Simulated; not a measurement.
**C6H11ClO2: one molecule under many settings**

How do the results and run time of C6H11ClO2 respond when the settings are drawn wide?

Computed with an electronic-structure code, Gaussian basis. Level: the settings change from run to run.

1 further run of the same task is left out (it didn't finish).

### 1 The relaxed structure

An earlier PBE0-D4 in a triple-zeta def2 set relaxation fixed the geometry.

SMILES `CCOC(=O)CCCCl`, 20 atoms, charge 0, spin multiplicity 1.

Atoms are counted from 1 here; the program's logs count them from 0.

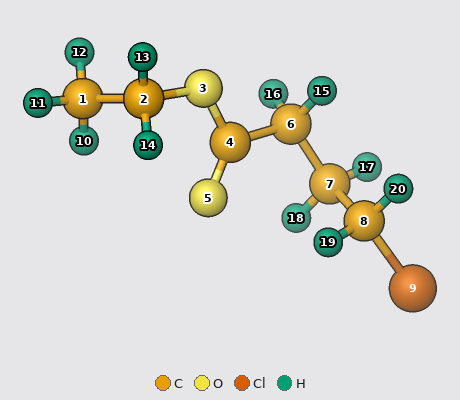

The structure; carbon amber, oxygen yellow, chlorine orange, hydrogen teal; atoms are numbered from 1 in the order of the file.

Coordinates:

```xyz
20

C    -1.98401   -1.64433   -2.03699
C    -1.37515   -1.99591   -0.70217
O    -1.22949   -0.83544    0.12925
C    -0.12989   -0.09905   -0.06003
O     0.73323   -0.36915   -0.85297
C    -0.13437    1.10931    0.83846
C     1.17080    1.88597    0.82248
C     2.29470    1.11922    1.48187
Cl    3.79375    2.08502    1.52547
H    -1.32045   -0.99115   -2.60503
H    -2.14626   -2.55431   -2.61933
H    -2.94695   -1.14668   -1.90604
H    -2.02365   -2.66077   -0.13087
H    -0.39800   -2.46536   -0.82605
H    -0.40610    0.78661    1.84819
H    -0.95961    1.74638    0.50405
H     1.03005    2.83549    1.34444
H     1.45078    2.11665   -0.20743
H     2.52472    0.20638    0.93570
H     2.05593    0.87109    2.51701
```

### 2 r2SCAN50/def2-TZVPD

This run has high accuracy.

Contents of in.yaml:

```yaml
crystal:
  periodic: [false, false, false]
  atoms:
    - {symbol: C, position_ang: [-1.984006, -1.644325, -2.036989]}
    - {symbol: C, position_ang: [-1.375150, -1.995906, -0.702175]}
    - {symbol: O, position_ang: [-1.229494, -0.835439, 0.129253]}
    - {symbol: C, position_ang: [-0.129893, -0.099051, -0.060030]}
    - {symbol: O, position_ang: [0.733232, -0.369154, -0.852974]}
    - {symbol: C, position_ang: [-0.134367, 1.109314, 0.838464]}
    - {symbol: C, position_ang: [1.170800, 1.885970, 0.822479]}
    - {symbol: C, position_ang: [2.294701, 1.119222, 1.481869]}
    - {symbol: Cl, position_ang: [3.793751, 2.085018, 1.525468]}
    - {symbol: H, position_ang: [-1.320453, -0.991149, -2.605028]}
    - {symbol: H, position_ang: [-2.146264, -2.554315, -2.619329]}
    - {symbol: H, position_ang: [-2.946946, -1.146677, -1.906041]}
    - {symbol: H, position_ang: [-2.023651, -2.660765, -0.130865]}
    - {symbol: H, position_ang: [-0.397996, -2.465358, -0.826053]}
    - {symbol: H, position_ang: [-0.406105, 0.786609, 1.848192]}
    - {symbol: H, position_ang: [-0.959612, 1.746377, 0.504047]}
    - {symbol: H, position_ang: [1.030046, 2.835487, 1.344444]}
    - {symbol: H, position_ang: [1.450783, 2.116653, -0.207429]}
    - {symbol: H, position_ang: [2.524721, 0.206383, 0.935695]}
    - {symbol: H, position_ang: [2.055930, 0.871095, 2.517012]}
basis:
  gaussian: {orbitals: def2-TZVPD}
hamiltonian: {xc: {name: r2SCAN50}}
accuracy: high
```

Launch:

```sh
$ dft run in.yaml --threads 4 --pin off --events-out ev --progress --plain --max-ram 66560MiB --backend cuda --devices 0, --max-vram 37GiB
```

Output:

```text
Functional definition: r2SCAN50
  name "r2SCAN50"
  cite "Bursch, Neugebauer, Ehlert & Grimme, J. Chem. Phys. 156, 134105 (2022) doi:10.1063/5.0086040"
  cite "Furness, Kaplan, Ning, Perdew & Sun, J. Phys. Chem. Lett. 11, 8208 (2020) doi:10.1021/acs.jpclett.0c02405"
  cite "Furness, Kaplan, Ning, Perdew & Sun, J. Phys. Chem. Lett. 11, 9248 (2020) doi:10.1021/acs.jpclett.0c03077"
  parent r2scan
  parameter a = 0.5
  parameter k0 = 0.174
  parameter k1 = 0.065
  parameter a1 = 4.9479
  exchange = (1 - a)*r2scan_x(k0 = k0, k1 = k1, a1 = a1) + a*exact_x
  correlation = r2scan_c
7387 factors; integrals over basis functions are off by at most 3.3e-8 eV
mean field evaluation 1: about -23005.8895 eV, gradient 6.4e1 eV
mean field evaluation 2: about -23007.6321 eV, gradient 5.9e1 eV
mean field evaluation 4: about -23014.1918 eV, gradient 3.9e0 eV
mean field evaluation 8: about -23014.3326 eV, gradient 2.9e-1 eV
mean field evaluation 16: about -23014.3328 eV, gradient 2.7e-4 eV
mean field -23014.33278208 eV, -845.7611300663 hartree, gradient 4.7e-8 eV, S^2 0.000000; 0 other end points of the search recorded, 0 dependent functions left out
reference -23014.33278330 eV, -845.7611301113 hartree; 40, 40 occupied and 407, 407 virtual orbitals, 7387 factors
Total energy: -23014.33278330 eV, -845.7611301113 hartree
```

Run time: 17 s. Hardware: 1 × H100 (card shared with other runs) with 4 threads of AMD EPYC 7R13, shared host; peak host memory 1.9 GiB.

### 3 LC-wPBE/ANO-RCC-VTZP

Options: charge +1, multiplicity 2, atoms shaken by 0.08 Å.

Contents of in.yaml:

```yaml
crystal:
  periodic: [false, false, false]
  atoms:
    - {symbol: C, position_ang: [-1.973928, -1.689345, -2.075060]}
    - {symbol: C, position_ang: [-1.261840, -1.922411, -0.593800]}
    - {symbol: O, position_ang: [-1.209644, -0.848289, 0.084687]}
    - {symbol: C, position_ang: [-0.166075, -0.262836, -0.084117]}
    - {symbol: O, position_ang: [0.854433, -0.235947, -0.894726]}
    - {symbol: C, position_ang: [-0.061139, 1.111596, 0.844359]}
    - {symbol: C, position_ang: [1.121835, 1.919976, 0.839772]}
    - {symbol: C, position_ang: [2.241143, 1.197393, 1.389250]}
    - {symbol: Cl, position_ang: [3.749968, 2.136158, 1.617200]}
    - {symbol: H, position_ang: [-1.226009, -1.071633, -2.617441]}
    - {symbol: H, position_ang: [-2.240593, -2.593301, -2.546115]}
    - {symbol: H, position_ang: [-2.885517, -1.122476, -2.018405]}
    - {symbol: H, position_ang: [-2.147497, -2.750895, -0.008047]}
    - {symbol: H, position_ang: [-0.438254, -2.425725, -0.753299]}
    - {symbol: H, position_ang: [-0.228931, 0.772033, 1.737035]}
    - {symbol: H, position_ang: [-0.952015, 1.925780, 0.428546]}
    - {symbol: H, position_ang: [1.127312, 3.031878, 1.362977]}
    - {symbol: H, position_ang: [1.339574, 2.096710, -0.219305]}
    - {symbol: H, position_ang: [2.627630, 0.280235, 1.141465]}
    - {symbol: H, position_ang: [2.153487, 0.937317, 2.576258]}
basis:
  gaussian: {orbitals: ANO-RCC-VTZP}
total_charge: 1
magnetization: {spin_polarized: true, initial_magnetization: 1}
hamiltonian: {xc: {name: LC-wPBE}}
```

The command is unchanged.

Output:

```text
Functional definition: LC-wPBE
  name "LC-wPBE"
  cite "Vydrov & Scuseria, J. Chem. Phys. 125, 234109 (2006) doi:10.1063/1.2409292"
  cite "Heyd & Scuseria, J. Chem. Phys. 120, 7274 (2004) doi:10.1063/1.1668634"
  cite "Ernzerhof & Perdew, J. Chem. Phys. 109, 3313 (1998) doi:10.1063/1.476928"
  cite "Perdew, Burke & Ernzerhof, Phys. Rev. Lett. 77, 3865 (1996) doi:10.1103/PhysRevLett.77.3865"
  parent pbe
  parameter omega = 0.4/bohr
  exchange = pbe_x_sr(omega) + exact_x_lr(omega)
  correlation = pbe_c
2664 factors; their error is unknown
1018 factors; integrals over basis functions are off by at most 2.2e-5 eV
mean field evaluation 1: about -23028.7937 eV, gradient 5.9e1 eV
mean field evaluation 2: about -23018.6952 eV, gradient 7.7e1 eV
mean field evaluation 4: about -23042.2457 eV, gradient 7.4e0 eV
mean field evaluation 8: about -23042.5555 eV, gradient 3.8e-1 eV
mean field evaluation 16: about -23042.6747 eV, gradient 2.8e0 eV
mean field evaluation 32: about -23042.0971 eV, gradient 7.7e0 eV
mean field -23042.96410429 eV, -846.8133117505 hartree, gradient 1.9e-5 eV, S^2 0.757898; 4 other end points of the search recorded, 0 dependent functions left out
reference -23042.96410430 eV, -846.8133117510 hartree; 40, 39 occupied and 388, 389 virtual orbitals, 2664 factors
Total energy: -23042.96410430 eV, -846.8133117510 hartree
Relativity: scalar
```

Run time: 29 s. Hardware: 1 × H100 (card shared with other runs) with 4 threads of AMD EPYC 7R13, shared host; peak host memory 1.3 GiB.

⟨S²⟩ 0.758.

### 4 SVWN5/cc-pVDZ

Contents of in.yaml:

```yaml
crystal:
  periodic: [false, false, false]
  atoms:
    - {symbol: C, position_ang: [-1.984006, -1.644325, -2.036989]}
    - {symbol: C, position_ang: [-1.375150, -1.995906, -0.702175]}
    - {symbol: O, position_ang: [-1.229494, -0.835439, 0.129253]}
    - {symbol: C, position_ang: [-0.129893, -0.099051, -0.060030]}
    - {symbol: O, position_ang: [0.733232, -0.369154, -0.852974]}
    - {symbol: C, position_ang: [-0.134367, 1.109314, 0.838464]}
    - {symbol: C, position_ang: [1.170800, 1.885970, 0.822479]}
    - {symbol: C, position_ang: [2.294701, 1.119222, 1.481869]}
    - {symbol: Cl, position_ang: [3.793751, 2.085018, 1.525468]}
    - {symbol: H, position_ang: [-1.320453, -0.991149, -2.605028]}
    - {symbol: H, position_ang: [-2.146264, -2.554315, -2.619329]}
    - {symbol: H, position_ang: [-2.946946, -1.146677, -1.906041]}
    - {symbol: H, position_ang: [-2.023651, -2.660765, -0.130865]}
    - {symbol: H, position_ang: [-0.397996, -2.465358, -0.826053]}
    - {symbol: H, position_ang: [-0.406105, 0.786609, 1.848192]}
    - {symbol: H, position_ang: [-0.959612, 1.746377, 0.504047]}
    - {symbol: H, position_ang: [1.030046, 2.835487, 1.344444]}
    - {symbol: H, position_ang: [1.450783, 2.116653, -0.207429]}
    - {symbol: H, position_ang: [2.524721, 0.206383, 0.935695]}
    - {symbol: H, position_ang: [2.055930, 0.871095, 2.517012]}
basis:
  gaussian: {orbitals: cc-pVDZ}
hamiltonian: {xc: {name: SVWN5}}
output: {forces: true}
```

Launch:

```sh
$ dft run in.yaml --threads 4 --pin off --events-out ev --progress --plain --max-ram 66560MiB --backend cpu
```

Output:

```text
Functional definition: SVWN5
  name "SVWN5"
  cite "Dirac, Proc. Camb. Phil. Soc. 26, 376 (1930) doi:10.1017/S0305004100016108"
  cite "Slater, Phys. Rev. 81, 385 (1951) doi:10.1103/PhysRev.81.385"
  cite "Vosko, Wilk & Nusair, Can. J. Phys. 58, 1200 (1980) doi:10.1139/p80-159"
  exchange = slater_x
  correlation = vwn5_c
2252 factors; their error is unknown
mean field evaluation 1: about -22871.8618 eV, gradient 8.8e1 eV
mean field evaluation 2: about -22842.6556 eV, gradient 1.4e2 eV
mean field evaluation 4: about -22889.7611 eV, gradient 1.5e1 eV
mean field evaluation 8: about -22890.1773 eV, gradient 3.1e-1 eV
mean field evaluation 16: about -22890.0731 eV, gradient 2.6e-3 eV
mean field -22890.07314121 eV, -841.1946724905 hartree, gradient 1.5e-5 eV, S^2 0.000000; 0 other end points of the search recorded, 0 dependent functions left out
the calculation of the forces begins
reference -22890.07318223 eV, -841.1946739982 hartree; 40, 40 occupied and 145, 145 virtual orbitals, 2252 factors
Total energy: -22890.07318223 eV, -841.1946739982 hartree
Atom 0 at    -1.984006    -1.644325    -2.036989 Å, force     0.283622    -0.178500     0.697859 eV/Å
Atom 1 at    -1.375150    -1.995906    -0.702175 Å, force    -0.213375     0.776065    -0.296511 eV/Å
Atom 2 at    -1.229494    -0.835439     0.129253 Å, force    -0.368776    -0.142567     0.096887 eV/Å
Atom 3 at    -0.129893    -0.099051    -0.060030 Å, force    -0.460349     0.405315     0.623123 eV/Å
Atom 4 at     0.733232    -0.369154    -0.852974 Å, force     0.815958    -0.266330    -0.707343 eV/Å
Atom 5 at    -0.134367     1.109314     0.838464 Å, force     0.681629    -0.198751    -0.398970 eV/Å
Atom 6 at     1.170800     1.885970     0.822479 Å, force    -0.136056    -0.793509     0.334568 eV/Å
Atom 7 at     2.294701     1.119222     1.481869 Å, force    -0.191258     0.732081    -0.339657 eV/Å
Atom 8 at     3.793751     2.085018     1.525468 Å, force     0.114468     0.087574    -0.004937 eV/Å
Atom 9 at    -1.320453    -0.991149    -2.605028 Å, force     0.439458     0.390592    -0.317630 eV/Å
Atom 10 at    -2.146264    -2.554315    -2.619329 Å, force    -0.094010    -0.508279    -0.345055 eV/Å
Atom 11 at    -2.946946    -1.146677    -1.906041 Å, force    -0.551985     0.294330     0.077604 eV/Å
Atom 12 at    -2.023651    -2.660765    -0.130865 Å, force    -0.387146    -0.383810     0.353394 eV/Å
Atom 13 at    -0.397996    -2.465358    -0.826053 Å, force     0.683648    -0.230856    -0.101418 eV/Å
Atom 14 at    -0.406105     0.786609     1.848192 Å, force    -0.185906    -0.196081     0.593604 eV/Å
Atom 15 at    -0.959612     1.746377     0.504047 Å, force    -0.483940     0.354380    -0.167022 eV/Å
Atom 16 at     1.030046     2.835487     1.344444 Å, force    -0.054864     0.555580     0.306968 eV/Å
Atom 17 at     1.450783     2.116653    -0.207429 Å, force     0.183077     0.092793    -0.648679 eV/Å
Atom 18 at     2.524721     0.206383     0.935695 Å, force     0.094963    -0.621899    -0.410249 eV/Å
Atom 19 at     2.055930     0.871095     2.517012 Å, force    -0.169159    -0.168128     0.653460 eV/Å
Dipole moment:    -0.713825    -0.254986     0.052713 e Å
```

Run time: 1.8 s. Hardware: 4 threads of AMD EPYC 7R13, shared host; peak memory 0.32 GiB.

Largest force 1.112 eV/Å, dipole 3.65 D.

### 5 wB97X-V/6-31G

Options: a grid of angular degree 11.

Edit in.yaml of step 4 so:

```diff
@@ -24,4 +24,3 @@
 basis:
-  gaussian: {orbitals: cc-pVDZ}
-hamiltonian: {xc: {name: SVWN5}}
-output: {forces: true}
+  gaussian: {orbitals: 6-31G, final_grid: {core_spheres: 5, valence_spheres: 4, degree: 11}}
+hamiltonian: {xc: {name: wB97X-V}}
```

Same command.

Output:

```text
Functional definition: wB97X-V
  name "wB97X-V"
  cite "Mardirossian & Head-Gordon, Phys. Chem. Chem. Phys. 16, 9904 (2014) doi:10.1039/C3CP54374A"
  cite "Becke, J. Chem. Phys. 107, 8554 (1997) doi:10.1063/1.475007"
  cite "Vydrov & Van Voorhis, J. Chem. Phys. 133, 244103 (2010) doi:10.1063/1.3521275"
  parameter omega = 0.3/bohr
  parameter cx = 0.167
  parameter cx1 = 0.603
  parameter cx2 = 1.194
  parameter css0 = 0.556
  parameter css1 = -0.257
  parameter cos0 = 1.219
  parameter cos1 = -1.850
  parameter b = 6.0
  parameter c = 0.01
  exchange = spin_sum(e_x_unif_sr(omega)*poly(b97_u_x, 1 - cx, cx1, cx2)) + cx*exact_x_sr(omega) + exact_x_lr(omega)
  correlation = spin_sum(e_c_pw_same_spin*poly(b97_u_same, css0, css1))
      + integral(e_c_pw_opposite_spin*poly(b97_u_opposite, cos0, cos1)) + vv10(b, c)
1404 factors; integrals over basis functions are off by at most 1.8e-4 eV
488 factors; integrals over basis functions are off by at most 3.9e-6 eV
mean field evaluation 1: about -23003.8699 eV, gradient 5.2e1 eV
mean field evaluation 2: about -23003.6882 eV, gradient 5.8e1 eV
mean field evaluation 4: about -23009.3371 eV, gradient 3.3e0 eV
mean field evaluation 8: about -23009.7111 eV, gradient 1.7e-1 eV
mean field evaluation 16: about -23009.7112 eV, gradient 1.2e-4 eV
mean field -23009.71118640 eV, -845.5912895579 hartree, gradient 1.2e-5 eV, S^2 0.000000; 0 other end points of the search recorded, 0 dependent functions left out
reference -23009.71118216 eV, -845.5912894018 hartree; 40, 40 occupied and 67, 67 virtual orbitals, 1404 factors
Total energy: -23009.71118216 eV, -845.5912894018 hartree
```

It took 3.1 s on 4 threads of AMD EPYC 7R13, shared host; peak memory 0.38 GiB.

### 6 CCSD(T)/x2c-TZVPPall

Options: correlated electrons set to all.

Edit in.yaml of step 5 so:

```diff
@@ -24,3 +24,4 @@
 basis:
-  gaussian: {orbitals: 6-31G, final_grid: {core_spheres: 5, valence_spheres: 4, degree: 11}}
-hamiltonian: {xc: {name: wB97X-V}}
+  gaussian: {orbitals: x2c-TZVPPall}
+hamiltonian: {xc: {name: HF}}
+correlation: {method: ccsd_t, electrons: all}
```

Launch:

```sh
$ dft run in.yaml --threads 4 --pin off --events-out ev --progress --plain --max-ram 66560MiB --backend cuda --devices 0, --max-vram 37GiB
```

Output:

```text
Functional definition: HF
  name "HF"
  cite "Fock, Z. Phys. 61, 126 (1930) doi:10.1007/BF01340294"
  parent pbe
  exchange = exact_x
  correlation = 0
2657 factors; integrals over basis functions are off by at most 1.1e-3 eV
mean field evaluation 1: about -22976.8868 eV, gradient 5.1e1 eV
mean field evaluation 2: about -22977.3785 eV, gradient 5.1e1 eV
mean field evaluation 4: about -22983.4330 eV, gradient 7.2e0 eV
mean field evaluation 8: about -22983.5781 eV, gradient 5.6e-1 eV
mean field evaluation 16: about -22983.5800 eV, gradient 2.7e-6 eV
mean field -22983.58000556 eV, -844.6309863742 hartree, gradient 2.7e-6 eV, S^2 0.000000; 0 other end points of the search recorded, 0 dependent functions left out
reference -22983.58000556 eV, -844.6309863742 hartree; 40, 40 occupied and 404, 404 virtual orbitals, 2657 factors
second order -54.17102075 eV of doubles, -0.00000000 eV of singles
cycle   1  -54.68057450 eV  change   -5.1e-1 eV  update   1.5e-1
cycle   2  -55.81419072 eV  change    -1.1e0 eV  update   4.4e-2
cycle   3  -56.08465458 eV  change   -2.7e-1 eV  update   2.3e-2
cycle   4  -56.06036771 eV  change    2.4e-2 eV  update   5.4e-3
cycle   5  -56.05769598 eV  change    2.7e-3 eV  update   2.5e-3
cycle   6  -56.05940312 eV  change   -1.7e-3 eV  update   7.6e-4
cycle   7  -56.05913752 eV  change    2.7e-4 eV  update   3.1e-4
cycle   8  -56.05893571 eV  change    2.0e-4 eV  update   1.1e-4
cycle   9  -56.05896702 eV  change   -3.1e-5 eV  update   4.1e-5
perturbative correction -2.07640082 eV, -0.0763063227 hartree
Total energy: -23041.71537340 eV, -846.7674217369 hartree
Relativity: scalar
```

It took 2.7 min on 1 × H100 (card shared with other runs) with 4 threads of AMD EPYC 7R13, shared host; peak host memory 0.91 GiB.

T1 0.010.

### 7 rPW86-PBE/def2-TZVPP

Edit in.yaml of step 6 so:

```diff
@@ -24,4 +24,4 @@
 basis:
-  gaussian: {orbitals: x2c-TZVPPall}
-hamiltonian: {xc: {name: HF}}
-correlation: {method: ccsd_t, electrons: all}
+  gaussian: {orbitals: def2-TZVPP}
+hamiltonian: {xc: {name: rPW86-PBE}}
+output: {forces: true}
```

The command is unchanged.

Output:

```text
Functional definition: rPW86-PBE
  name "rPW86-PBE"
  cite "Murray, Lee & Langreth, J. Chem. Theory Comput. 5, 2754 (2009) doi:10.1021/ct900365q"
  cite "Perdew, Burke & Ernzerhof, Phys. Rev. Lett. 77, 3865 (1996) doi:10.1103/PhysRevLett.77.3865"
  parent pbe
  exchange = rpw86_x
  correlation = pbe_c
2325 factors; their error is unknown
mean field evaluation 1: about -23030.7932 eV, gradient 1.1e2 eV
mean field evaluation 2: about -22983.3062 eV, gradient 1.8e2 eV
mean field evaluation 4: about -23054.7613 eV, gradient 2.8e1 eV
mean field evaluation 8: about -23056.1024 eV, gradient 2.3e-1 eV
mean field evaluation 16: about -23056.0327 eV, gradient 1.3e-3 eV
mean field -23056.03264358 eV, -847.2935717114 hartree, gradient 1.8e-5 eV, S^2 0.000000; 0 other end points of the search recorded, 0 dependent functions left out
the calculation of the forces begins
reference -23056.03279166 eV, -847.2935771531 hartree; 40, 40 occupied and 404, 404 virtual orbitals, 2325 factors
Total energy: -23056.03279166 eV, -847.2935771531 hartree
Atom 0 at    -1.984006    -1.644325    -2.036989 Å, force    -0.106729     0.020932    -0.230560 eV/Å
Atom 1 at    -1.375150    -1.995906    -0.702175 Å, force    -0.048297    -0.644352    -0.174314 eV/Å
Atom 2 at    -1.229494    -0.835439     0.129253 Å, force    -0.790831     0.033859     0.625139 eV/Å
Atom 3 at    -0.129893    -0.099051    -0.060030 Å, force    -0.092869     0.542585     0.484874 eV/Å
Atom 4 at     0.733232    -0.369154    -0.852974 Å, force     1.034181    -0.287866    -0.929074 eV/Å
Atom 5 at    -0.134367     1.109314     0.838464 Å, force    -0.240520     0.119174     0.146595 eV/Å
Atom 6 at     1.170800     1.885970     0.822479 Å, force    -0.000268     0.236574    -0.057518 eV/Å
Atom 7 at     2.294701     1.119222     1.481869 Å, force    -0.146959    -0.303239     0.091120 eV/Å
Atom 8 at     3.793751     2.085018     1.525468 Å, force     0.578616     0.324513     0.036326 eV/Å
Atom 9 at    -1.320453    -0.991149    -2.605028 Å, force     0.047318     0.060320    -0.077239 eV/Å
Atom 10 at    -2.146264    -2.554315    -2.619329 Å, force    -0.027450    -0.083087    -0.078127 eV/Å
Atom 11 at    -2.946946    -1.146677    -1.906041 Å, force    -0.102093     0.048588    -0.007472 eV/Å
Atom 12 at    -2.023651    -2.660765    -0.130865 Å, force    -0.062900    -0.085489     0.057474 eV/Å
Atom 13 at    -0.397996    -2.465358    -0.826053 Å, force     0.094291    -0.075885    -0.015659 eV/Å
Atom 14 at    -0.406105     0.786609     1.848192 Å, force    -0.038137    -0.000179     0.124566 eV/Å
Atom 15 at    -0.959612     1.746377     0.504047 Å, force    -0.094931     0.088969    -0.003857 eV/Å
Atom 16 at     1.030046     2.835487     1.344444 Å, force    -0.010393     0.109303     0.041530 eV/Å
Atom 17 at     1.450783     2.116653    -0.207429 Å, force     0.026881     0.044024    -0.101922 eV/Å
Atom 18 at     2.524721     0.206383     0.935695 Å, force     0.016296    -0.101316    -0.034144 eV/Å
Atom 19 at     2.055930     0.871095     2.517012 Å, force    -0.035206    -0.047428     0.102259 eV/Å
Dipole moment:    -0.717508    -0.246201     0.067669 e Å
```

Wall time 7 s (1 × H100 (card shared with other runs) with 4 threads of AMD EPYC 7R13, shared host); peak host memory 1 GiB.

Largest force 1.420 eV/Å, dipole 3.66 D.

### 8 CAM-B3LYP/ANO-RCC-VTZP

Set apart from the defaults: unrestricted orbitals.

Edit in.yaml of step 7 so:

```diff
@@ -24,4 +24,4 @@
 basis:
-  gaussian: {orbitals: def2-TZVPP}
-hamiltonian: {xc: {name: rPW86-PBE}}
-output: {forces: true}
+  gaussian: {orbitals: ANO-RCC-VTZP}
+magnetization: {spin_polarized: true, initial_magnetization: 0}
+hamiltonian: {xc: {name: CAM-B3LYP}}
```

The command is unchanged.

Output:

```text
Functional definition: CAM-B3LYP
  name "CAM-B3LYP"
  cite "Yanai, Tew & Handy, Chem. Phys. Lett. 393, 51 (2004) doi:10.1016/j.cplett.2004.06.011"
  cite "Iikura, Tsuneda, Yanai & Hirao, J. Chem. Phys. 115, 3540 (2001) doi:10.1063/1.1383587"
  cite "Becke, Phys. Rev. A 38, 3098 (1988) doi:10.1103/PhysRevA.38.3098"
  cite "Lee, Yang & Parr, Phys. Rev. B 37, 785 (1988) doi:10.1103/PhysRevB.37.785"
  cite "Vosko, Wilk & Nusair, Can. J. Phys. 58, 1200 (1980) doi:10.1139/p80-159"
  parameter alpha = 0.19
  parameter beta = 0.46
  parameter omega = 0.33/bohr
  parameter ac = 0.81
  # Exact exchange under (alpha + beta erf(omega r))/r, Becke's under what is left of 1/r.
  exchange = (1 - alpha - beta)*b88_x + beta*b88_x_sr(omega) + alpha*exact_x + beta*exact_x_lr(omega)
  correlation = (1 - ac)*vwn5_c + ac*lyp_c
2676 factors; their error is unknown
838 factors; integrals over basis functions are off by at most 9.5e-6 eV
mean field evaluation 1: about -23052.9485 eV, gradient 5.2e1 eV
mean field evaluation 2: about -23052.0555 eV, gradient 5.6e1 eV
mean field evaluation 4: about -23063.6643 eV, gradient 3.4e0 eV
mean field evaluation 8: about -23063.7051 eV, gradient 7.1e-2 eV
mean field evaluation 16: about -23063.6987 eV, gradient 1.3e-4 eV
mean field -23063.69874361 eV, -847.5752956913 hartree, gradient 1.5e-5 eV, S^2 0.000000; 0 other end points of the search recorded, 0 dependent functions left out
reference -23063.69894975 eV, -847.5753032665 hartree; 40, 40 occupied and 388, 388 virtual orbitals, 2676 factors
Total energy: -23063.69894975 eV, -847.5753032665 hartree
Relativity: scalar
```

Wall time 15 s (1 × H100 (card shared with other runs) with 4 threads of AMD EPYC 7R13, shared host); peak host memory 1.3 GiB.

⟨S²⟩ 0.000.

(Part 1 of 2 ends here.)
